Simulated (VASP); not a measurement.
# Neighbours in Li, shell by shell

Lithium (Li), cubic, space group Im3̄m (No. 229), with a = 3.427 Å. This is the relaxed structure, by r²SCAN in VASP.

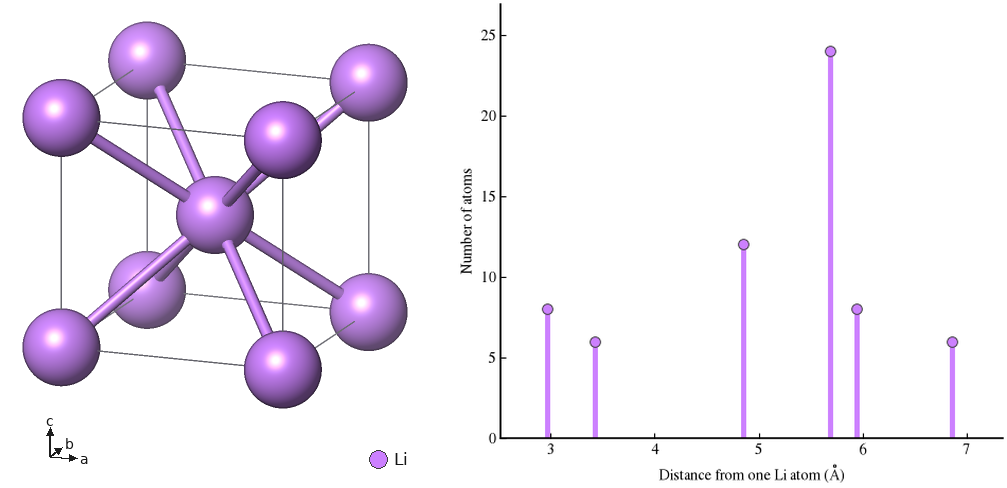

Counting outward from one Li, the atoms come in shells: 8 Li at 2.97 Å, 6 Li at 3.43 Å, 12 Li at 4.85 Å and 24 Li at 5.68 Å. Eight nearest neighbours with six more only 15 % farther out mark a body-centred cubic lattice. These are the distances at which a pair distribution function of the crystal peaks.

| distance (Å) | element | atoms |
| --- | --- | --- |
| 2.968 | Li | 8 |
| 3.427 | Li | 6 |
| 4.847 | Li | 12 |
| 5.684 | Li | 24 |
| 5.937 | Li | 8 |
| 6.855 | Li | 6 |

Cost of the run (VASP, cell relaxation, r2SCAN, Li, 1 atom, k-mesh 18×18×18, cutoff 650 eV): 10 min of wall time on 2 MPI ranks of AMD EPYC 7R43 (Zen 3), shared host.
